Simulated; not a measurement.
# GeH3 (doublet): correlated methods under varied settings at a displaced geometry (v2)

Aim: run GeH3 (doublet) at one geometry under a spread of methods and options, and see what each costs and gives.

Method: the settings change from run to run; program: unnamed code, Gaussian basis.

19 further runs of the same task are left out: 11 that didn't finish, 8 set aside as unsound or not needed.

## (1) What is computed

The geometry is a PBE0/def2-TZVP stationary point (not a proven minimum) with its atoms shifted at random (size 0.100 Å). No spin-orbit coupling is included. The filled d shell of Ge may be among the frozen orbitals whatever the setting's name suggests; the logs give the count.

4 atoms, charge 0, spin multiplicity 2.

Atoms are counted from 1 here; the program's logs count them from 0.

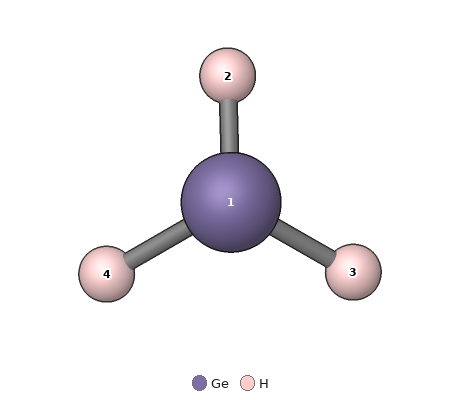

The geometry (germanium purple, hydrogen pink); atoms are numbered from 1 in the order of the file.

## (2) CCSD(T)/aug-cc-pVDZ

File in.yaml:

```yaml
crystal:
  periodic: [false, false, false]
  atoms:
    - {symbol: Ge, position_ang: [0.003474, 0.001263, -0.019218]}
    - {symbol: H, position_ang: [1.303572, 0.026528, 0.463679]}
    - {symbol: H, position_ang: [-0.833098, 1.238309, 0.451329]}
    - {symbol: H, position_ang: [-0.720855, -1.355833, 0.469977]}
basis:
  gaussian: {orbitals: aug-cc-pVDZ}
magnetization: {spin_polarized: true, initial_magnetization: 1}
hamiltonian: {xc: {name: r2SCAN}}
correlation: {method: ccsd_t, electrons: outside_noble_gas}
```

Run with:

```bash
> dft run in.yaml --threads 1 --pin off --events-out ev --progress --plain --max-ram 2393MiB
```

What it wrote, shortened:

```text
Functional definition: r2SCAN
  name "r2SCAN"
  cite "Furness, Kaplan, Ning, Perdew & Sun, J. Phys. Chem. Lett. 11, 8208 (2020) doi:10.1021/acs.jpclett.0c02405"
  cite "Furness, Kaplan, Ning, Perdew & Sun, J. Phys. Chem. Lett. 11, 9248 (2020) doi:10.1021/acs.jpclett.0c03077"
  parent r2scan
[...]
659 factors; integrals over basis functions are off by at most 7.5e-4 eV
[...]
mean field -56564.03274886 eV, -2078.6898630422 hartree, gradient 3.9e-6 eV, S^2 0.753625; 0 other end points of the search recorded, 0 dependent functions left out
14 core orbitals not correlated: weight in the atoms' cores, before any rotation towards them, 0.999 or more for the frozen orbitals, at most 0.001 for the correlated occupied ones
reference -56518.25824940 eV, -2077.0076812139 hartree; 4, 3 occupied and 45, 46 virtual orbitals, 659 factors
second order -2.70938595 eV of doubles, -0.17332256 eV of singles
cycle   1  -3.35617573 eV  change   -4.8e-1 eV  update   4.8e-2
[...]
cycle   9  -3.52314381 eV  change    4.7e-6 eV  update   7.3e-6
perturbative correction -0.07307547 eV, -0.0026854742 hartree
Total energy: -56521.85446868 eV, -2077.1398398350 hartree
```

It took 4.1 s on 1 thread of Arm Neoverse V2, shared host.

From the report: ⟨S²⟩ of the determinant 0.754 (pure doublet: 0.75); correlation -3.5962 eV; T1 0.022; largest double amplitude 0.03. The orbitals are Kohn-Sham ones, so correlation energy and T1 don't compare with those on Hartree-Fock orbitals.

## (3) CCSD(T) on ROHF/def2-TZVP

in.yaml: that of step 2 with these lines changed.

```diff
@@ -8,5 +8,7 @@
 basis:
-  gaussian: {orbitals: aug-cc-pVDZ}
-magnetization: {spin_polarized: true, initial_magnetization: 1}
-hamiltonian: {xc: {name: r2SCAN}}
+  gaussian: {orbitals: def2-TZVP}
+magnetization: {spin_polarized: false, initial_magnetization: 1}
 correlation: {method: ccsd_t, electrons: outside_noble_gas}
+accuracy: high
+scf: {omitted_lower_state_checks: [cluster_reference]}
+output: {forces: true}
```

The command is unchanged.

What it wrote, shortened:

```text
Functional definition: HF
  name "HF"
  cite "Fock, Z. Phys. 61, 126 (1930) doi:10.1007/BF01340294"
  parent pbe
[...]
1063 factors; integrals over basis functions are off by at most 4.5e-9 eV
[...]
mean field -56519.55405503 eV, -2077.0553011925 hartree, gradient 3.5e-8 eV, S^2 0.750000; 0 other end points of the search recorded, 0 dependent functions left out
14 core orbitals not correlated: weight in the atoms' cores, before any rotation towards them, 0.999 or more for the frozen orbitals, at most 0.001 for the correlated occupied ones
reference -56519.55405503 eV, -2077.0553011925 hartree; 4, 3 occupied and 48, 49 virtual orbitals, 1063 factors
second order -2.85293873 eV of doubles, -0.02723398 eV of singles
cycle   1  -3.38313221 eV  change   -5.0e-1 eV  update   5.4e-2
[...]
cycle  21  -3.57985326 eV  change   4.1e-10 eV  update  6.8e-10
perturbative correction -0.08164119 eV, -0.0030002584 hartree
[...]
Total energy: -56523.21554948 eV, -2077.1898586318 hartree
Atom 0 at     0.003474     0.001263    -0.019218 Å, force    -4.207410    -0.728003    -0.791134 eV/Å
Atom 1 at     1.303572     0.026528     0.463679 Å, force     3.637480     0.146042     1.279588 eV/Å
Atom 2 at    -0.833098     1.238309     0.451329 Å, force     0.183457    -0.231886    -0.129394 eV/Å
Atom 3 at    -0.720855    -1.355833     0.469977 Å, force     0.386473     0.813847    -0.359059 eV/Å
Dipole moment:     0.062214     0.024552    -0.011897 e Å
Checks for a lower state left out: cluster_reference
```

Run time: 11 s. Hardware: 1 thread of Arm Neoverse V2, shared host; peak memory 0.38 GiB.

From the report: correlation -3.6615 eV; T1 0.018; largest double amplitude 0.04.

## (4) MRCISD+Q(5,7)/6-31G

File in.yaml:

```yaml
crystal:
  periodic: [false, false, false]
  atoms:
    - {symbol: Ge, position_ang: [0.003474, 0.001263, -0.019218]}
    - {symbol: H, position_ang: [1.303572, 0.026528, 0.463679]}
    - {symbol: H, position_ang: [-0.833098, 1.238309, 0.451329]}
    - {symbol: H, position_ang: [-0.720855, -1.355833, 0.469977]}
basis:
  gaussian: {orbitals: 6-31G}
magnetization: {spin_polarized: false, initial_magnetization: 1}
correlation: {method: fic_mrcisd_q, electrons: outside_noble_gas, active_space: {window: {electrons: 5, orbitals: 7}, states: [{multiplicity: 2, weights: [1, 0.5, 1]}, {multiplicity: 4, weights: [1]}]}}
scf: {lower_state_search: off}
```

The command is unchanged.

What it wrote, shortened:

```text
Functional definition: HF
  name "HF"
  cite "Fock, Z. Phys. 61, 126 (1930) doi:10.1007/BF01340294"
  parent pbe
[...]
597 factors; integrals over basis functions are off by at most 4.6e-8 eV
[...]
mean field -56509.86694110 eV, -2076.6993063221 hartree, gradient 3.0e-6 eV, S^2 0.750000; 0 other end points of the search recorded, 0 dependent functions left out
reference -56509.86694110 eV, -2076.6993063221 hartree; 18, 17 occupied and 17, 18 virtual orbitals, 597 factors
state -56510.74219189 eV, -2076.7314711951 hartree
state -56505.43059040 eV, -2076.5362734406 hartree
state -56504.49425141 eV, -2076.5018636175 hartree
contracted CI cycle   1: correlation 0.00000000 eV, 0.0000000000 hartree, residual 7.45e0 eV
contracted CI cycle   2: correlation -0.94770508 eV, -0.0348275191 hartree, residual 1.85e0 eV
[...]
contracted CI cycle   3: correlation -1.12448845 eV, -0.0413241883 hartree, residual 7.78e-1 eV
contracted CI cycle   4: correlation -1.13533292 eV, -0.0417227152 hartree, residual 2.40e-1 eV
contracted CI cycle   5: correlation -1.13652258 eV, -0.0417664345 hartree, residual 8.03e-2 eV
contracted CI cycle   6: correlation -1.13666892 eV, -0.0417718123 hartree, residual 3.28e-2 eV
contracted CI cycle   7: correlation -1.13669321 eV, -0.0417727051 hartree, residual 1.31e-2 eV
contracted CI cycle   8: correlation -1.13669687 eV, -0.0417728396 hartree, residual 4.68e-3 eV
contracted CI cycle   9: correlation -1.13669738 eV, -0.0417728581 hartree, residual 1.62e-3 eV
contracted CI cycle  10: correlation -1.13669744 eV, -0.0417728606 hartree, residual 6.31e-4 eV
state -56502.66726881 eV, -2076.4347232453 hartree; corrected -56503.84380531 eV, -2076.4779601644 hartree
Total energy: -56507.16276560 eV, -2076.5999297053 hartree
Checks for a lower state left out: stability, starts, cluster_reference, orbital_swaps, neighbouring_geometries, increment
```

It took 5.5 s on 1 thread of Arm Neoverse V2, shared host.

From the report: 735 determinants; active occupations (of the averaged states) 1.71, 1.52, 1.39, 0.32, 0.03, 0.01, 0.00.

## (5) CASCI(5,4)/6-31G

File in.yaml:

```yaml
crystal:
  periodic: [false, false, false]
  atoms:
    - {symbol: Ge, position_ang: [0.003474, 0.001263, -0.019218]}
    - {symbol: H, position_ang: [1.303572, 0.026528, 0.463679]}
    - {symbol: H, position_ang: [-0.833098, 1.238309, 0.451329]}
    - {symbol: H, position_ang: [-0.720855, -1.355833, 0.469977]}
basis:
  gaussian: {orbitals: 6-31G}
magnetization: {spin_polarized: false, initial_magnetization: 1}
correlation: {active_space: {window: {electrons: 5, orbitals: 4}, fixed_orbitals: true}}
```

The command is unchanged.

What it wrote:

```text
Functional definition: HF
  name "HF"
  cite "Fock, Z. Phys. 61, 126 (1930) doi:10.1007/BF01340294"
  parent pbe
  exchange = exact_x
  correlation = 0
346 factors; integrals over basis functions are off by at most 6.4e-4 eV
mean field evaluation 1: about -56509.4453 eV, gradient 7.8e0 eV
mean field evaluation 2: about -56509.4805 eV, gradient 7.9e0 eV
mean field evaluation 4: about -56509.8633 eV, gradient 1.3e0 eV
mean field evaluation 8: about -56509.8666 eV, gradient 3.3e-4 eV
mean field -56509.86659365 eV, -2076.6992935533 hartree, gradient 1.6e-6 eV, S^2 0.750000; 0 other end points of the search recorded, 0 dependent functions left out
reference -56509.86659365 eV, -2076.6992935533 hartree; 18, 17 occupied and 17, 18 virtual orbitals, 346 factors
state -56509.91030023 eV, -2076.7008997404 hartree
Total energy: -56509.91030023 eV, -2076.7008997404 hartree
```

Run time: 0.24 s. Hardware: 1 thread of Arm Neoverse V2, shared host.

From the report: 24 determinants; active occupations 2.00, 2.00, 1.00, 0.00.

## (6) BCCD on UHF/6-31G

File in.yaml:

```yaml
crystal:
  periodic: [false, false, false]
  atoms:
    - {symbol: Ge, position_ang: [0.003474, 0.001263, -0.019218]}
    - {symbol: H, position_ang: [1.303572, 0.026528, 0.463679]}
    - {symbol: H, position_ang: [-0.833098, 1.238309, 0.451329]}
    - {symbol: H, position_ang: [-0.720855, -1.355833, 0.469977]}
basis:
  gaussian: {orbitals: 6-31G, point_charges: [{charge: 1.00, position_ang: [3.926, -0.685, -0.465]}]}
magnetization: {spin_polarized: true, initial_magnetization: 1}
correlation: {method: bccd, electrons: outside_noble_gas}
accuracy: high
scf: {lower_state_search: light}
```

The command is unchanged.

What it wrote, shortened:

```text
Functional definition: HF
  name "HF"
  cite "Fock, Z. Phys. 61, 126 (1930) doi:10.1007/BF01340294"
  parent pbe
[...]
597 factors; integrals over basis functions are off by at most 4.7e-9 eV
[...]
mean field -56509.94365194 eV, -2076.7021253934 hartree, gradient 2.9e-8 eV, S^2 0.754008; 0 other end points of the search recorded, 0 dependent functions left out
14 core orbitals not correlated: weight in the atoms' cores, before any rotation towards them, 0.997 or more for the frozen orbitals, at most 0.001 for the correlated occupied ones
reference -56509.94365194 eV, -2076.7021253934 hartree; 4, 3 occupied and 17, 18 virtual orbitals, 597 factors
second order -1.33615848 eV of doubles, -0.00000000 eV of singles
cycle   1  -1.68712165 eV  change   -3.5e-1 eV  update   5.0e-2
[...]
cycle  20  -1.86854157 eV  change  -1.6e-11 eV  update  7.1e-10
Total energy: -56511.81219352 eV, -2076.7707930296 hartree
```

Wall time 0.66 s (1 thread of Arm Neoverse V2, shared host).

From the report: ⟨S²⟩ of the determinant 0.754 (pure doublet: 0.75); correlation -1.8685 eV; largest double amplitude 0.04.

## (7) HF/6-31G

File in.yaml:

```yaml
crystal:
  periodic: [false, false, false]
  atoms:
    - {symbol: Ge, position_ang: [0.003474, 0.001263, -0.019218]}
    - {symbol: H, position_ang: [1.303572, 0.026528, 0.463679]}
    - {symbol: H, position_ang: [-0.833098, 1.238309, 0.451329]}
    - {symbol: H, position_ang: [-0.720855, -1.355833, 0.469977]}
basis:
  gaussian: {orbitals: 6-31G, point_charges: [{charge: -1.00, position_ang: [5.113, 0.901, -0.604]}]}
magnetization: {spin_polarized: false, initial_magnetization: 1}
hamiltonian: {xc: hf}
accuracy: high
scf: {lower_state_search: full}
output: {forces: true, orbitals: {seedname: orbitals}}
```

The command is unchanged.

What it wrote, shortened:

```text
Functional definition: HF
  name "HF"
  cite "Fock, Z. Phys. 61, 126 (1930) doi:10.1007/BF01340294"
  parent pbe
[...]
597 factors; integrals over basis functions are off by at most 4.7e-9 eV
[...]
mean field -56509.95378554 eV, -2076.7024977960 hartree, gradient 2.8e-8 eV, S^2 0.750000; 3 other end points of the search recorded, 0 dependent functions left out
[...]
reference -56509.95378554 eV, -2076.7024977960 hartree; 18, 17 occupied and 17, 18 virtual orbitals, 597 factors
Total energy: -56509.95378554 eV, -2076.7024977960 hartree
Atom 0 at     0.003474     0.001263    -0.019218 Å, force    -3.598547    -0.644452    -0.681282 eV/Å
Atom 1 at     1.303572     0.026528     0.463679 Å, force     3.255458     0.129845     1.108945 eV/Å
Atom 2 at    -0.833098     1.238309     0.451329 Å, force     0.107771    -0.306589    -0.111871 eV/Å
Atom 3 at    -0.720855    -1.355833     0.469977 Å, force     0.281794     0.827907    -0.319860 eV/Å
Dipole moment:     0.224476     0.057088    -0.058692 e Å
```

It took 0.78 s on 1 thread of Arm Neoverse V2, shared host.

## (8) NEVPT2(1,6)/6-31G*

File in.yaml:

```yaml
crystal:
  periodic: [false, false, false]
  atoms:
    - {symbol: Ge, position_ang: [0.003474, 0.001263, -0.019218]}
    - {symbol: H, position_ang: [1.303572, 0.026528, 0.463679]}
    - {symbol: H, position_ang: [-0.833098, 1.238309, 0.451329]}
    - {symbol: H, position_ang: [-0.720855, -1.355833, 0.469977]}
basis:
  gaussian: {orbitals: "6-31G*"}
magnetization: {spin_polarized: false, initial_magnetization: 1}
correlation: {method: sc_nevpt2, electrons: valence, active_space: {window: {electrons: 1, orbitals: 6}, states: [{multiplicity: 2, weights: [1, 1, 1, 1]}], root: 2}}
```

Launched as before.

What it wrote, shortened:

```text
Functional definition: HF
  name "HF"
  cite "Fock, Z. Phys. 61, 126 (1930) doi:10.1007/BF01340294"
  parent pbe
[...]
698 factors; integrals over basis functions are off by at most 1.3e-7 eV
[...]
mean field -56511.52412895 eV, -2076.7602068522 hartree, gradient 4.1e-6 eV, S^2 0.750000; 0 other end points of the search recorded, 0 dependent functions left out
reference -56511.52412895 eV, -2076.7602068522 hartree; 18, 17 occupied and 23, 24 virtual orbitals, 698 factors
state -56511.38495397 eV, -2076.7550922660 hartree
state -56505.12325992 eV, -2076.5249792540 hartree
state -56504.88891550 eV, -2076.5163672552 hartree
state -56504.19120900 eV, -2076.4907270145 hartree
state -56511.38495397 eV, -2076.7550922660 hartree; corrected -56518.23723479 eV, -2077.0069089414 hartree
state -56505.12325992 eV, -2076.5249792540 hartree; corrected -56511.84184099 eV, -2076.7718825543 hartree
state -56504.88891550 eV, -2076.5163672552 hartree; corrected -56511.61957962 eV, -2076.7637145996 hartree
state -56504.19120900 eV, -2076.4907270145 hartree; corrected -56510.94707991 eV, -2076.7390006910 hartree
WARN: 2 active orbitals are nearly empty or full. The corrections depend on them more than the energy does, and are more stable in an active space without them
Total energy: -56511.61957962 eV, -2076.7637145996 hartree
```

Wall time 1.7 s (1 thread of Arm Neoverse V2, shared host).

From the report: 6 determinants; active occupations (of the averaged states) 0.25, 0.25, 0.25, 0.25, 0.00, 0.00. The report marks this result as in doubt.

## (9) CCSDTQ on ROHF/STO-3G

File in.yaml:

```yaml
crystal:
  periodic: [false, false, false]
  atoms:
    - {symbol: Ge, position_ang: [0.003474, 0.001263, -0.019218]}
    - {symbol: H, position_ang: [1.303572, 0.026528, 0.463679]}
    - {symbol: H, position_ang: [-0.833098, 1.238309, 0.451329]}
    - {symbol: H, position_ang: [-0.720855, -1.355833, 0.469977]}
basis:
  gaussian: {orbitals: STO-3G}
magnetization: {spin_polarized: false, initial_magnetization: 1}
correlation: {method: ccsdtq, electrons: outside_noble_gas}
output: {forces: true}
```

Launched as before.

What it wrote, shortened:

```text
Functional definition: HF
  name "HF"
  cite "Fock, Z. Phys. 61, 126 (1930) doi:10.1007/BF01340294"
  parent pbe
[...]
255 factors; integrals over basis functions are off by at most 3.7e-8 eV
[...]
mean field -55876.78366143 eV, -2053.4339249132 hartree, gradient 2.2e-6 eV, S^2 0.750000; 0 other end points of the search recorded, 0 dependent functions left out
[...]
14 core orbitals not correlated, not the lowest: weight in the atoms' cores, before any rotation towards them, 0.693 or more for the frozen orbitals, at most 0.316 for the correlated occupied ones
reference -55876.78366143 eV, -2053.4339249132 hartree; 4, 3 occupied and 3, 4 virtual orbitals, 255 factors
second order -0.86257538 eV of doubles, -0.00462720 eV of singles
cycle   1  -1.17415474 eV  change   -3.1e-1 eV  update   4.9e-2
[...]
cycle  11  -1.37823787 eV  change    2.9e-7 eV  update   3.6e-7
[...]
Total energy: -55878.16189930 eV, -2053.4845742208 hartree
Atom 0 at     0.003474     0.001263    -0.019218 Å, force    -3.084751    -0.687012     0.680976 eV/Å
Atom 1 at     1.303572     0.026528     0.463679 Å, force     1.072788     0.110732     0.463525 eV/Å
Atom 2 at    -0.833098     1.238309     0.451329 Å, force     0.999180    -1.444594    -0.463577 eV/Å
Atom 3 at    -0.720855    -1.355833     0.469977 Å, force     1.012783     2.020873    -0.680924 eV/Å
Dipole moment:     0.020457     0.014928    -0.091246 e Å
```

Run time: 31 s. Hardware: 1 thread of Arm Neoverse V2, shared host.

From the report: correlation -1.3782 eV; T1 0.009; largest double amplitude 0.08.

## (10) All runs side by side

Where basis and cores are those of an earlier FCI/6-31G run (-56511.7823 eV), and the state is the same kind, the miss against it is given. † marks a result that the program doubts.

| level | correlated | functions | energy (eV) | from FCI (meV) | time |
| --- | --- | --- | --- | --- | --- |
| CCSD(T)/aug-cc-pVDZ (on r2SCAN orbitals) | outside noble gas | 63 | -56521.8545 |  | 4.1 s |
| CCSD(T) on ROHF/def2-TZVP | outside noble gas | 66 | -56523.2155 |  | 11 s |
| MRCISD+Q(5,7)/6-31G (mean of several states) | outside noble gas | 35 | -56507.1628 |  | 5.5 s |
| CASCI(5,4)/6-31G |  | 35 | -56509.9103 | 1872.0 | 0.24 s |
| BCCD on UHF/6-31G (beside a point charge) | outside noble gas | 35 | -56511.8122 |  | 0.66 s |
| HF/6-31G (beside a point charge) |  | 35 | -56509.9538 |  | 0.78 s |
| NEVPT2(1,6)/6-31G* (excited root 2 of an average) † | valence | 41 | -56511.6196 |  | 1.7 s |
| CCSDTQ on ROHF/STO-3G | outside noble gas | 21 | -55878.1619 |  | 31 s |

## (11) Summary of results

| quantity | value |
| --- | --- |
| runs | 8 |
| quickest | CASCI(5,4)/6-31G, 0.24 s |
| slowest | CCSDTQ on ROHF/STO-3G, 31 s |

Total energies in different bases, with other cores or another treatment of relativity can't be set against each other. CCSDTQ on ROHF/STO-3G took 129 times as long as CASCI(5,4)/6-31G; the jobs differ in more than the method. Hartree-Fock, CASSCF and CASCI lack dynamic correlation by design.
